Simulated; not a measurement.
**Yb2AlSi2 (P4/mbm): band structure from a Python script**

Does Yb2AlSi2 (P4/mbm) have a gap, and where are its band edges? Wanted for Yb2AlSi2 (P4/mbm): a band structure.

Computed with the Python package of the program. Level of theory: DFT PBEsol, plane waves, PAW.

**Experimental background.**

All values come from single crystals grown in Al self flux [1].

The Sommerfeld coefficient was read in two ways. A fit of Cp/T against T² over 16–35 K gives 0.091 ± 0.003 J/(mol Yb K²), while the phonon-subtracted specific heat over temperature saturates below 8 K at 0.110 J/(mol Yb K²) [1]. The source finds the two in reasonable agreement [1]; their difference exceeds the fit uncertainty and is a fairer margin for comparison. A calculated value per formula unit must be halved, and one from band theory without Kondo renormalisation should fall below both.

Curie–Weiss effective moments are 4.27 ± 0.02 μB per Yb for field along (110) and 4.63 ± 0.02 μB along (001), close to the Hund's-rule value for Yb³⁺ [1]. They are not ordered moments and cannot be set against a calculated cell magnetisation.

Hard x-ray photoemission at 80 and 300 K shows both Yb configurations, hence a valence between two and three [1]. The Yb²⁺ lines lie at 1520 eV (3d₅/₂) and 1567 eV (3d₃/₂), and the 4f₅/₂ peak at 1.5 eV below the Fermi level [1]. These are final-state energies; the 47 eV core splitting is a safer test than absolute positions.

Sources

[1] "Intermediate valence in single crystalline Yb$_2$Si$_2$Al" (2018, arXiv:1802.07907)

This is context; the session makes no direct comparison.

## 1. The system

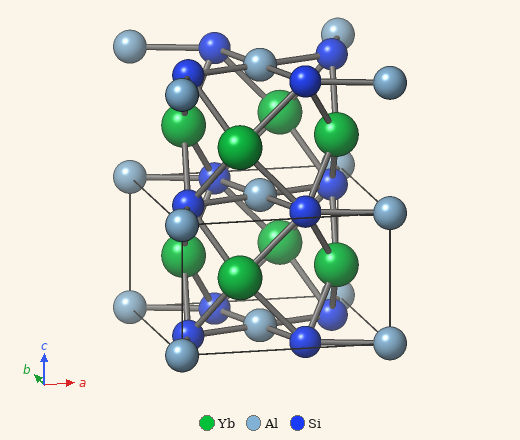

The starting structure, viewed slightly off an axis; ytterbium green, aluminium light blue, silicon blue. 1×1×2 cells are drawn. Atoms on cell faces are repeated.

Input file POSCAR:

```text
Yb2AlSi2
1.0
   6.76500000    0.00000000    0.00000000
   0.00000000    6.76500000    0.00000000
   0.00000000    0.00000000    4.22600000
Yb Al Si
4 2 4
Direct
   0.17689000    0.67689000    0.50000000
   0.32311000    0.17689000    0.50000000
   0.82311000    0.32311000    0.50000000
   0.67689000    0.82311000    0.50000000
   0.00000000    0.00000000    0.00000000
   0.50000000    0.50000000    0.00000000
   0.37600000    0.87600000    0.00000000
   0.12400000    0.37600000    0.00000000
   0.62400000    0.12400000    0.00000000
   0.87600000    0.62400000    0.00000000
```

## 2. The code

bands_yb2alsi2.py

```python
'''Band structure of Yb2AlSi2.'''

from pathlib import Path

import dft
from ase.io import read
import matplotlib.pyplot as plt
import numpy as np

atoms = read('POSCAR', format='vasp')
cell = dft.Crystal.from_ase(atoms)

# vertices of the path, as fractions of the reciprocal vectors
path = [
    ('G', (0.0, 0.0, 0.0)),
    ('X', (0.0, 0.5, 0.0)),
    ('M', (0.5, 0.5, 0.0)),
    ('G', (0.0, 0.0, 0.0)),
    ('Z', (0.0, 0.0, 0.5)),
    ('R', (0.0, 0.5, 0.5)),
    ('A', (0.5, 0.5, 0.5)),
]
setup = cell.calculation()
setup = setup.functional('pbesol').kpoints(4, 4, 7, center='gamma')
setup = setup.occupations('Gaussian', width=0.05)
setup = setup.band_structure([point for _, point in path], intervals=10)
setup = setup.scf(extra_bands=8)
history = []
done = setup.session().plan().execute(on_event=lambda event: history.append(event['data']['dr2_ev']) if event['event'] == 'scf_iter' else None)
rep = done.report
print('density residual by iteration (eV):', ' '.join(f'{value:.1e}' for value in history[:40]))

energy = rep['free_energy_ev']
print('Yb2AlSi2: {:.6f} eV = {:.6f} Ry = {:.6f} Ha'.format(energy, energy / 13.605693, energy / 27.211386))
print('Fermi level {:.4f} eV, {} k-points, {} symmetry operations'.format(rep['fermi_energy_ev'], rep['n_kpoints'], rep['n_symmetry_ops']))

lines = ['| quantity | value |', '|---|---|']
lines.append(f'| free energy per atom | {rep["free_energy_ev"] / len(done.lattice.sites):.4f} eV |')
lines.append(f'| Fermi level | {rep["fermi_energy_ev"]:.3f} eV |')
lines.append(f'| volume per atom | {rep["setup"]["cell_volume_ang3"] / len(done.lattice.sites):.3f} A^3 |')
lines.append(f'| valence electrons | {rep["n_electrons"]:g} |')
Path('summary.md').write_text('\n'.join(lines) + '\n')

bands = done.band_structure()
fermi = bands.fermi_energy_ev
print(f'zero of the bands: {fermi:.3f} eV, the Fermi level found on the SCF mesh')
reciprocal = 2 * np.pi * np.linalg.inv(done.lattice.cell_ang).T
steps = np.linalg.norm(np.diff(bands.kpoints_frac @ reciprocal, axis=0), axis=1)
distance = np.concatenate([[0], np.cumsum(steps)])
fig, ax = plt.subplots(figsize=(5, 4))
for channel, colour in zip(bands.channels, ('C0', 'C3')):
    ax.plot(distance, channel.eigenvalues_ev - fermi, colour, lw=1)
ax.set_xticks(distance[::10], [label for label, _ in path])
ax.set(ylim=(-8, 8), ylabel='E - E_F (eV)', xlim=(0, distance[-1]))
ax.grid(axis='x')
fig.savefig('bands.png', dpi=100)
first = bands.channels[0].eigenvalues_ev - fermi
near = np.argsort(np.abs(first.mean(axis=0)))[:4]
for band in sorted(near):
    print(f'band {band + 1}: {first[:, band].min():.3f} to {first[:, band].max():.3f} eV')
```

## 3. The run

The run is started by

```sh
python bands_yb2alsi2.py
```

The program printed:

```text
DeckWarning: basis.ecutwfc = 420 eV, auto-derived from the records' recommended cutoffs: set by Yb (normal level)
density residual by iteration (eV): 3.8e-01 6.6e-02 1.3e-02 8.3e-05 1.5e-04 4.2e-05 1.1e-06 1.7e-07 1.0e-08
Yb2AlSi2: -58247.547085 eV = -4281.115786 Ry = -2140.557893 Ha
Fermi level 11.9864 eV, 24 k-points, 16 symmetry operations
zero of the bands: 11.986 eV, the Fermi level found on the SCF mesh
band 56: -0.236 to 0.040 eV
band 57: -0.225 to 0.081 eV
band 58: -0.224 to 0.136 eV
band 59: -0.198 to 0.345 eV
```

(Warnings from the package without file and line.)

Run time: 55 s. Hardware: 1 thread of Arm Neoverse V1, shared host; peak memory 0.75 GiB.

It wrote summary.md:

```text
| quantity | value |
|---|---|
| free energy per atom | -5824.7547 eV |
| Fermi level | 11.986 eV |
| volume per atom | 19.340 A^3 |
| valence electrons | 118 |
```

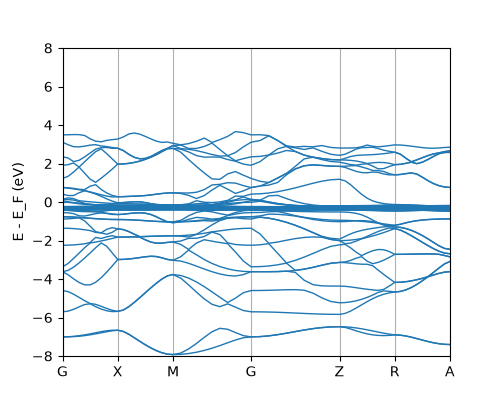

The script's own figure, bands.png.

Lines on the test bed's own set-up are left out of the output.

## 4. Size and end state of the run

The report of the run holds:

```tsv
item	value
SCF cycles in all	9
k-points solved	24
plane waves	3791
bands	67
valence electrons	118
free energy (eV)	-58247.54709
Fermi level (eV)	11.986
lowest empty less highest filled level on the mesh, by band count (eV)	-0.536
```

## 5. Band structure

The run's results hold a band table, bands.tsv.

From bands.tsv, the levels nearest the Fermi level at the path's corners, in eV from the Fermi level:

```
point  band 56  band 57  band 58  band 59  band 60  band 61  band 62  band 63
    Γ    -0.02     0.07     0.14     0.14     0.41     0.75     0.75     1.23
    X    -0.17    -0.09    -0.09    -0.04    -0.04     0.27     0.27     1.97
    M    -0.19    -0.17    -0.17    -0.15    -0.15     0.48     0.48     2.79
    Γ    -0.02     0.07     0.14     0.14     0.41     0.75     0.75     1.23
    Z    -0.23    -0.23    -0.20    -0.19     1.18     1.85     1.85     2.07
    R    -0.24    -0.20    -0.20    -0.13    -0.13     1.41     1.41     1.94
    A    -0.23    -0.22    -0.22    -0.19    -0.19     0.76     0.76     2.58
```

## 6. What came out

| quantity | value |
| --- | --- |
| free energy | -58247.5471 eV (-5824.7547 eV/atom) |
| bands on the path | cross the Fermi level |

The path shows bands through the Fermi level: a metal at this level of theory. Reading the output:
- Semilocal functionals put the nearly full 4f shell of Yb too close to the Fermi level.
- The computed bands are complete only to about 2.8 eV above the Fermi level.
- The mesh is modest for a metal, so energies can be off by several to tens of meV an atom and pressures by half a GPa or more; differences at equal mesh fare better.
- An absolute Fermi energy rests on an arbitrary zero of the periodic potential and has no direct meaning.
- Levels are Kohn-Sham eigenvalues on this mesh, without spin-orbit coupling.
